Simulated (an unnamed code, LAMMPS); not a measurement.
## Aqueous Cs+ and SO4 2-, 1.9 mol of salt per kg of water at 330 K (94 atoms): cheaper and dearer calculations compared

One fixed geometry of aqueous Cs+ and SO4 2-, 1.9 mol of salt per kg of water at 330 K (94 atoms) is solved on a ladder of settings. A setting counts as converged where the r.m.s. difference of forces stays under 1 % of the r.m.s. force.

Program: the unnamed code. Level of theory: Kohn-Sham DFT, PBE+D4, PAW (set soft_2), plane waves. Results are calculated unless marked as measured.

## 1. The starting structure

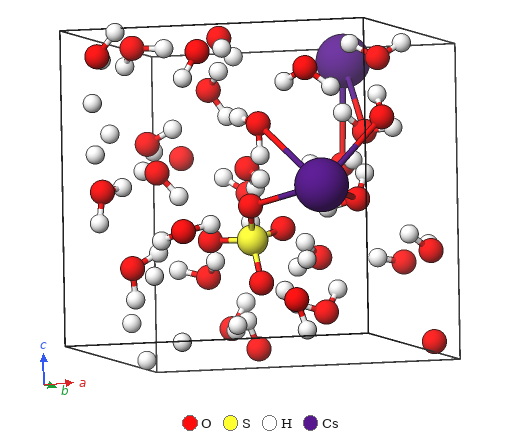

The starting structure, seen slightly off an axis (oxygen red, sulfur yellow, hydrogen white, caesium purple). Bonds to atoms that aren't drawn are left out. Some periodic images of atoms are drawn too.

The cell holds 94 atoms: 33 O, 1 S, 58 H and 2 Cs. Its edges and angles: a = 9.892 Å, b = 9.892 Å, c = 9.892 Å, α = 90.0°, β = 90.0°, γ = 90.0°. 29 H2O, 2 Cs+, 1 SO4 2- placed at random, at 1.52 g/cm³; overlaps pushed apart, then 10 ps at 420 K with Joung-Cheatham ions (J. Phys. Chem. B 112, 9020 (2008)); MMFF94 bonds, angles, torsions, charges and radii (Halgren, J. Comput. Chem. 17, 490 (1996)) in harmonic and 12-6 forms; SPC/E water (Berendsen, Grigera and Straatsma, J. Phys. Chem. 91, 6269 (1987)). Snapshot after 20 ps at 330 K and fixed volume.

Before any run, some limits are plain. The network of contacts between molecules at the start is that of the classical potential that made the cell, and needn't be the one that DFT or experiment would give. The concentration wasn't checked against solubility and may exceed it. The density was typed from a rule of thumb and may lie off the real one at this temperature. Only the Γ point is sampled in the main run, in a cell whose shortest periodic width is 10 Å. The levels lack spin–orbit coupling, which is large for the heavy elements here.

## 2. The classical run that made the cell

A classical potential makes the cell.

This step: classical MD, Joung-Cheatham ions (J. Phys. Chem. B 112, 9020 (2008)); MMFF94 bonds, angles, torsions, charges and radii (Halgren, J. Comput. Chem. 17, 490 (1996)) in harmonic and 12-6 forms; SPC/E water (Berendsen, Grigera and Straatsma, J. Phys. Chem. 91, 6269 (1987)) (LAMMPS 22 Jul 2025 - Update 4).

File in.lmp:

```
# aqueous Cs+ and SO4 2-, 1.9 mol of salt per kg of water
units real
atom_style full
boundary p p p
bond_style harmonic
angle_style harmonic
dihedral_style opls
improper_style harmonic
special_bonds lj 0 0 0.5 coul 0 0 0.75
read_data data.lmp
neigh_modify delay 0 every 1 check yes one 4000
comm_modify cutoff 12.0
timestep 0.5
thermo_style custom step time temp pe press density
thermo_modify norm yes
# push overlapping molecules apart
pair_style soft 2.6
pair_coeff * * 0.0
variable a equal ramp(1,60)
fix ad all adapt 1 pair soft a * * v_a
velocity all create 420 873267 mom yes dist gaussian
fix lim all nve/limit 0.03
fix lan all langevin 420 420 50 873268 zero yes
thermo 1000
run 3000 post no
unfix ad
pair_style lj/cut/coul/long 8.9
pair_modify mix arithmetic tail yes
pair_coeff 1 1 0.0763 3.0960   # O
pair_coeff 2 2 0.2681 3.4180   # S
pair_coeff 3 3 0.1553 3.1660   # O
pair_coeff 4 4 0.0000 1.0000   # H
pair_coeff 5 5 0.0899 3.6010   # Cs
kspace_style pppm 1.0e-4
# [... 18 lines left out ...]
compute msd all msd com yes
thermo 5000
fix md all nvt temp 330 330 100
run 20000 post no
print "== T330: mean square displacement over the hold $(c_msd[4]:%.2f) A^2"
unfix md
uncompute msd
write_dump all custom T330.dump id type xs ys zs modify sort id
```

Run with:

```sh
lmp -in in.lmp -log none -nocite
```

Numbers of over 12 decimals in the logs are rounded to 6 here.

What it wrote:

```text
LAMMPS (22 Jul 2025 - Update 4)
Reading data file ...
  orthogonal box = (0 0 0) to (9.89209 9.89209 9.89209)
  94 atoms
  orthogonal box = (0 0 0) to (9.89209 9.89209 9.89209)
  62 bonds
  35 angles
   Step          Time           Temp          PotEng         Press         Density
         0   0              420            0.51500323     3683.1007      1.5169997
      1000   500            405.09865      1.2674908      20476.69       1.5169997
      2000   1000           362.55779      1.0939285      32136.98       1.5169997
      3000   1500           396.28304      0.99627551     43472.018      1.5169997
PPPM initialization ...
  G vector (1/distance) = 0.32664838
  grid = 8 8 8
  estimated relative force accuracy = 2.6211035e-05
   Step          Time           Temp          PotEng         Press         Density
      3000   1500           396.28304     -1.2229395      44768.736      1.5169997
      3100   1550           396.28304     -8.2500789     -3761.5314      1.5169997
      3200   1600           396.28304     -8.4993887     -2304.0046      1.5169997
      3268   1634           396.28304     -8.521995      -344.89621      1.5169997
Minimization stats:
  Stopping criterion = energy tolerance
  Energy initial, next-to-last, final =
     -1.22293947697506  -8.52193844109478    -8.521994980854
  Force two-norm initial, final = 581.70988 3.6607298
  Iterations, force evaluations = 268 530
   Step          Time           Temp          PotEng         Press         Density
         0   0              420           -8.521995      -34.408093      1.5169997
      1000   500            372.15765     -7.5086951     -2930.5736      1.5169997
      2000   1000           392.20334     -7.5222888      2496.533       1.5169997
   Step          Time           Temp          PotEng         Press         Density
      2000   1000           569.92048     -8.0401239      3354.6015      1.5169997
[... 5 lines left out ...]
   Step          Time           Temp          PotEng         Press         Density
[... 4 lines left out ...]
   Step          Time           Temp          PotEng         Press         Density
[... 2 lines left out ...]
     25000   24000          372.31086     -7.7539966      7573.2153      1.5169997
     30000   29000          340.25042     -7.8244916      1318.0936      1.5169997
     35000   34000          258.64828     -7.7178262     -6531.6113      1.5169997
     37000   36000          321.8439      -7.7728145     -3796.8741      1.5169997
== T330: mean square displacement over the hold 29.48 A^2
```

The input also reads data.lmp (atoms, bonds and types; not printed here).

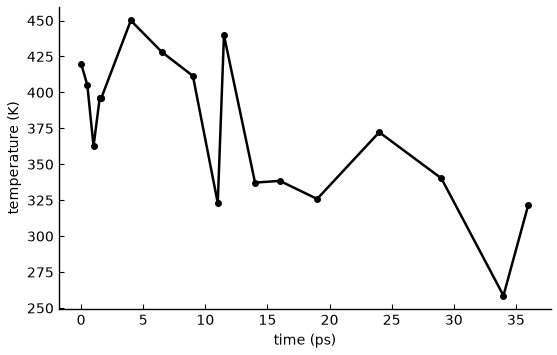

Temperature, plotted against time.

## 3. Plane-wave single point

This run is the reference for what follows, at a cutoff of 420 eV.

File input.yaml:

```yaml
crystal:
  lattice:
    - [9.89209, 0.0, 0.0]
    - [0.0, 9.89209, 0.0]
    - [0.0, 0.0, 9.89209]
  atoms:
    - { symbol: O, position: [0.53645, 0.38064, 0.20999] }
    - { symbol: S, position: [0.50158, 0.40515, 0.34903] }
    - { symbol: O, position: [0.35548, 0.42921, 0.35557] }
    - { symbol: O, position: [0.52873, 0.2986, 0.44768] }
    - { symbol: O, position: [0.56569, 0.52713, 0.39317] }
    - { symbol: O, position: [0.10092, 0.97226, 0.67089] }
    - { symbol: H, position: [0.10101, 0.00638, 0.76606] }
    - { symbol: H, position: [0.09472, 0.05043, 0.60709] }
    - { symbol: O, position: [0.30599, 0.59737, 0.84786] }
    - { symbol: H, position: [0.36027, 0.5298, 0.89989] }
    - { symbol: H, position: [0.35731, 0.62557, 0.76546] }
    - { symbol: O, position: [0.26156, 0.96268, 0.12443] }
    - { symbol: H, position: [0.29723, 0.00283, 0.21008] }
    - { symbol: H, position: [0.30246, 0.8713, 0.11045] }
    - { symbol: O, position: [0.36406, 0.10645, 0.35733] }
    - { symbol: H, position: [0.27738, 0.15353, 0.3352] }
    - { symbol: H, position: [0.43411, 0.17487, 0.38242] }
    - { symbol: O, position: [0.74804, 0.1889, 0.86756] }
    - { symbol: H, position: [0.8265, 0.20868, 0.80697] }
    - { symbol: H, position: [0.66512, 0.23374, 0.83104] }
    - { symbol: O, position: [0.99304, 0.72504, 0.32185] }
    - { symbol: H, position: [0.94413, 0.65117, 0.37052] }
    - { symbol: H, position: [0.95782, 0.81469, 0.35255] }
    - { symbol: O, position: [0.41844, 0.10716, 0.92554] }
    - { symbol: H, position: [0.36402, 0.07419, 0.0041] }
    - { symbol: H, position: [0.38015, 0.06956, 0.83987] }
    - { symbol: O, position: [0.88899, 0.51652, 0.92055] }
    - { symbol: H, position: [0.94969, 0.58028, 0.97025] }
    - { symbol: H, position: [0.80015, 0.51038, 0.9684] }
    - { symbol: O, position: [0.55513, 0.30988, 0.70787] }
    - { symbol: H, position: [0.474, 0.36314, 0.73616] }
    - { symbol: H, position: [0.56029, 0.3074, 0.60694] }
    - { symbol: O, position: [0.61311, 0.76712, 0.31931] }
    - { symbol: H, position: [0.5261, 0.8131, 0.29617] }
    - { symbol: H, position: [0.59364, 0.67678, 0.36027] }
    - { symbol: O, position: [0.10969, 0.0357, 0.91619] }
    - { symbol: H, position: [0.09369, 0.1355, 0.91419] }
    - { symbol: H, position: [0.17713, 0.01383, 0.98825] }
    - { symbol: O, position: [0.1473, 0.26418, 0.26204] }
    - { symbol: H, position: [0.21858, 0.31481, 0.31279] }
    - { symbol: H, position: [0.14644, 0.2947, 0.16568] }
    - { symbol: O, position: [0.79138, 0.68599, 0.70493] }
    - { symbol: H, position: [0.8906, 0.6679, 0.71187] }
    - { symbol: H, position: [0.74087, 0.61881, 0.76109] }
    - { symbol: O, position: [0.4129, 0.75104, 0.03672] }
    - { symbol: H, position: [0.39173, 0.7015, 0.12226] }
    - { symbol: H, position: [0.35413, 0.71623, 0.9622] }
    - { symbol: O, position: [0.40567, 0.3902, 0.99119] }
    - { symbol: H, position: [0.44058, 0.30397, 0.95165] }
    - { symbol: H, position: [0.44808, 0.40537, 0.08169] }
    - { symbol: O, position: [0.72255, 0.14304, 0.12965] }
    - { symbol: H, position: [0.7487, 0.16727, 0.03505] }
    - { symbol: H, position: [0.66272, 0.21516, 0.16758] }
    - { symbol: O, position: [0.82952, 0.96984, 0.31257] }
    - { symbol: H, position: [0.79109, 0.03523, 0.24574] }
    - { symbol: H, position: [0.76694, 0.89105, 0.32243] }
    - { symbol: O, position: [0.07829, 0.67668, 0.69278] }
    - { symbol: H, position: [0.06867, 0.7761, 0.67719] }
    - { symbol: H, position: [0.16815, 0.65775, 0.73505] }
    - { symbol: O, position: [0.18764, 0.41468, 0.57575] }
    - { symbol: H, position: [0.25029, 0.44085, 0.50085] }
    - { symbol: H, position: [0.11977, 0.48821, 0.59015] }
    - { symbol: O, position: [0.99502, 0.73836, 0.03435] }
    - { symbol: H, position: [0.00727, 0.71129, 0.13098] }
    - { symbol: H, position: [0.01752, 0.83634, 0.0237] }
    - { symbol: O, position: [0.1437, 0.30936, 0.96406] }
    - { symbol: H, position: [0.0962, 0.38339, 0.91424] }
    - { symbol: H, position: [0.24354, 0.32464, 0.95995] }
    - { symbol: O, position: [0.27782, 0.66006, 0.26167] }
    - { symbol: H, position: [0.32541, 0.58116, 0.30326] }
    - { symbol: H, position: [0.18018, 0.65811, 0.28778] }
    - { symbol: O, position: [0.94736, 0.35965, 0.71749] }
    - { symbol: H, position: [0.04576, 0.37643, 0.70151] }
    - { symbol: H, position: [0.91586, 0.41566, 0.79553] }
    - { symbol: O, position: [0.64958, 0.91087, 0.62395] }
    - { symbol: H, position: [0.55277, 0.88206, 0.6279] }
    - { symbol: H, position: [0.70922, 0.82943, 0.62936] }
    - { symbol: O, position: [0.3369, 0.91256, 0.54599] }
    [... 10 atom lines left out ...]
    - { symbol: H, position: [0.47565, 0.58649, 0.55889] }
    - { symbol: O, position: [0.07772, 0.17883, 0.50006] }
    - { symbol: H, position: [0.11641, 0.26994, 0.52061] }
    - { symbol: H, position: [0.06975, 0.16742, 0.39994] }
    - { symbol: Cs, position: [0.78974, 0.2129, 0.49644] }
    - { symbol: Cs, position: [0.66384, 0.88905, 0.94939] }
kpoints:
  mp_grid: { grid: [1, 1, 1] }
hamiltonian:
  xc: pbe
  dispersion: d4
scf:
  occupations: { method: gaussian, width: 0.025 }
output:
  forces: true
  stress: true
  populations: true
  dos:
    method: { smearing: { sigma: 0.15 } }
    de: 0.1
    projected: { site_lists: { Cs: [Cs], H: [H], O: [O], S: [S] } }
  eigenvalues: true
  bader: true
  write_density: true
  write_potential: true
  volumetric_format: npy
```

Run with:

```sh
dft run input.yaml --threads 4 --pin off --max-ram 8192MiB --backend cpu --events-out ev --progress --plain --runs-dir out
```

What it wrote:

```text
Engine: dft, aarch64-unknown-linux-gnu
Pseudopotentials: kind: paw
Pseudopotential: O, paw, valence charge 6, recommended cutoff 420 eV (normal), O.paw
Pseudopotential: S, paw, valence charge 6, recommended cutoff 420 eV (normal), S.paw
Pseudopotential: H, paw, valence charge 1, recommended cutoff 420 eV (normal), H.paw
Pseudopotential: Cs, paw, valence charge 9, recommended cutoff 420 eV (normal), Cs.paw
[... 5 lines on functional and potentials left out ...]
Crystal: 94 atoms, lattice volume = 967.975 Å³
Basis set: ecut = 420 eV, 18949 PW (Γ), exchange–correlation on 144×144×144 points (8 copies of the dense FFT grid, shifted against one another)
Bands: 234, of which v1, the nominal top of the filled ones, is band 140 counted from 1 (139 counted from 0)
Symmetry: 1 space group operations
Space group: P1 (ITA 1), of the structure as read, at distance tolerance 9.9e-5 Å
k-points: 1
[... 9 lines on functional and potentials left out ...]
Initial density: superposition of atomic densities (neutral atoms: chi_scale 0, normalization atom), corrected by the library's trained network
Initial wavefunctions: pseudopotential atomic-orbital guess
Functional: x = pbe(κ = 0.804, μ = 0.219515), c = pbe(β = 0.066725)
SCF iter   1: F=—  HF=-31905.796685 eV  |F-HF|=—  |Δ(HF+E_count)|=         —  Δρ=3.13e-3  dr2=8.90e-2  ethr=1.77e-3  ⟨swp⟩=6.0  Hψ=1104  notcnv=0  defer=51
preconditioner: auto → Resta (q_TF=auto, 2.219 Å⁻¹)  ε∞=2.3  [insulator: Δε(μ)=4.322 eV  Ē_g=17.446 eV  σ=0.025 eV  W_gap=1.00  n_scr=178 (ndim 8)  ℏωp=19.9 eV  f_vac=0.236  D(μ)=0.00/eV (n_scr^D=0)  ε∞_Penn≈2.3]
SCF iter   2: F=—  HF=-31905.738372 eV  |F-HF|=—  |Δ(HF+E_count)|=   5.83e-2  Δρ=1.57e-3  dr2=1.93e-2  ethr=3.18e-5  ⟨swp⟩=2.0  Hψ=416  notcnv=0  defer=87
SCF iter   3: F=—  HF=-31905.729025 eV  |F-HF|=—  |Δ(HF+E_count)|=   9.35e-3  Δρ=6.20e-4  dr2=4.76e-3  ethr=6.88e-6  ⟨swp⟩=2.0  Hψ=294  notcnv=0  defer=87
SCF iter   4: F=—  HF=-31905.727948 eV  |F-HF|=—  |Δ(HF+E_count)|=   1.08e-3  Δρ=1.62e-4  dr2=3.68e-4  ethr=1.70e-6  ⟨swp⟩=2.0  Hψ=294  notcnv=0  defer=87
SCF iter   5: F=—  HF=-31905.728031 eV  |F-HF|=—  |Δ(HF+E_count)|=   8.27e-5  Δρ=8.32e-5  dr2=5.98e-5  ethr=1.31e-7  ⟨swp⟩=2.0  Hψ=286  notcnv=0  defer=87
SCF iter   6: F=—  HF=-31905.728953 eV  |F-HF|=—  |Δ(HF+E_count)|=   9.22e-4  Δρ=3.66e-5  dr2=1.06e-5  ethr=2.13e-8  ⟨swp⟩=2.0  Hψ=287  notcnv=0  defer=87
SCF iter   7: F=—  HF=-31905.728953 eV  |F-HF|=—  |Δ(HF+E_count)|=   7.22e-7  Δρ=1.10e-5  dr2=1.06e-6  ethr=3.80e-9  ⟨swp⟩=2.0  Hψ=287  notcnv=0  defer=87
SCF iter   8: F=—  HF=-31905.728953 eV  |F-HF|=—  |Δ(HF+E_count)|=   3.47e-7  Δρ=4.41e-6  dr2=1.71e-7  ethr=3.79e-10  ⟨swp⟩=3.0  Hψ=288  notcnv=0  defer=87
SCF iter   9: F=-31905.728953 eV  HF=-31905.728953 eV  |F-HF|=4.03e-9  |Δ(HF+E_count)|=   1.26e-8  Δρ=1.51e-6  dr2=1.89e-8  ethr=3.57e-11  ⟨swp⟩=20.0  Hψ=2285  notcnv=0
WARN: dispersion: an atom stands within reach of a switch of its C6 between two reference coordination numbers of its element: through that C6 alone, e_disp changes by 0.025 eV or more while the distances to its neighbours run over a stretch of 0.05 Å that contains this geometry (sites counted from 0 in the run's list of atoms or, [...]
SCF 1 converged in 9 iterations: F = -31905.728953 eV  dr2 = 1.89e-8
  greatest PAW one-centre occupation: 0.926 electrons in one spin orbital (limit 2), on the Cs atom at site 92 (counted from 0), in its partial waves of l = 0
SCF converged after 9 iterations
Free energy (F): -31905.728953 eV
Harris-Foulkes:  -31905.728953 eV  (|F-HF|=4.03e-9)
Internal energy: -31905.728953 eV  (E = F + TS)
E sigma→0 (E₀):  -31905.728953 eV
Fermi energy:    1.020510 eV
--- Per-component energies (eV) ---
  E_band       = -2423.487238
  E_kinetic    = 6990.040382
  E_local      = -21698.464184  (includes V_loc(G=0)·N_el)
  E_nonlocal   = 1772.929692
  E_hartree    = 7946.503392
  E_xc         = -3383.012387
  E_vxc        = -4094.533471  (∫ρ·V_xc dr)
  E_paw        = -16000.968235  (= ΣΔE_a)
  E_vpaw       = -1286.477826  (= ΣTr[D̂ρ^β])
  E_aug_tail   = 0.015439  (compensation charges beyond the density's cutoff)
  E_ewald      = -7529.054590
  E_disp       = -3.718463  (pairwise vdW)
  E_smearing   = -0.000000  (= −TS)
  E_closure    = -0.000000  (closes the sum)
  Σ components = -31905.728953   (vs F -31905.728953, Δ=0.00e0)
--- Forces (eV/Å), atoms counted from 1 ---
  atom   1  O      1.13138781    -2.11966480    -1.87102696
  atom   2  S     -2.86670424     0.25213680     1.45224162
  atom   3  O     -2.00984484    -0.14318638    -0.00606203
  atom   4  O      0.82065558    -1.64411914    -0.31519310
  atom   5  O      2.05449159     2.15671156     1.57386466
  atom   6  O     -0.11067760    -0.29824100    -0.71153958
  atom   7  H      0.23311273    -0.27515765    -0.07418010
  atom   8  H     -0.12815407    -0.20346829     0.24448562
  atom   9  O      0.24149765     0.35059467    -0.28424055
  atom  10  H     -0.31320557     0.03029087    -0.43703126
  atom  11  H      0.08715678    -0.39815188     0.14620173
  atom  12  O      0.33640049     0.31074535     0.54187532
  atom  13  H     -0.10220152    -0.42768274    -0.70153991
  atom  14  H      0.19047919     0.45231407     0.01308408
[...]
atom  93  Cs     0.61689563    -0.99892986     0.26533232
  atom  94  Cs     0.21377010    -0.15804245     0.02659077
  max |Σ_I F_I| component: 2.26e-5 eV/Å
--- Stress (GPa, compression-positive) ---
       -0.542059       0.259054       0.285453
        0.259054       0.184393       0.280757
        0.285453       0.280757       0.322686
  P = ⅓ Tr σ = -0.0117 GPa (-0.117 kbar)
--- Band table (eV) ---
  k-point 0: bands = ["-25.4597", "-21.4910", "-21.1305", "-20.6321", [... 218 levels ...], "11.3010", "11.4034", "11.4355", "11.5704", "11.5806", "11.5925", "11.7041", "11.7469", "11.7659", "11.7961", "11.9418", "11.9646"]
--- Löwdin populations: 94 sites ---
  site symbol       q [e]
     0      O      6.7336
     1      S      3.4497
     2      O      6.7744
[...]
93     Cs      8.1130
  spilling = 0.011444 (of n_electrons = 280.000000)
--- Bader charges: 94 sites ---
  site symbol  charge [e]  shift [e]
     0      O     -1.4067     0.0046
     1      S      4.0793     0.0221
     2      O     -1.4038     0.0064
[...]
93     Cs      0.9034     0.0000
  estimated error of the sums over rays = 3.2e-4 e
```

Run time: 5.5 min. Hardware: 4 threads of Arm Neoverse V1, shared host; peak memory 1.1 GiB.

The program notes that the dispersion model switches parameters near this geometry.

Read from the output:

- free energy: -31905.7290 eV
- free energy per atom: -339.4226 eV/atom
- SCF cycles: 9
- pressure: -0.01166 GPa
- r.m.s. force component: 0.6462 eV/Å
- longest force: 3.369 eV/Å
- Fermi energy: 1.021 eV
- gap (highest filled to lowest empty level): 4.241 eV
- spilling of the projection: 0.01144

The r.m.s. force component of 0.65 eV/Å and the pressure of -0.012 GPa set the scale for the differences below.

(Continued in part 2 of 4.)

[Logs are printed without paths, hosts, clocks, repeated set-up lines and the standing remarks that a program may print on its own settings, such as how far it seeks lower states.]

[Hosts, paths, dates, database ids (printed as entryN), source tags and the programs' standing remarks are cut or masked in the printed files.]

[The MMFF94 radii named for the starting cell were scaled by 0.96; in molecules described by MMFF94, hydrogen bound to N, O or S took a small fixed 12-6 site in their place.]
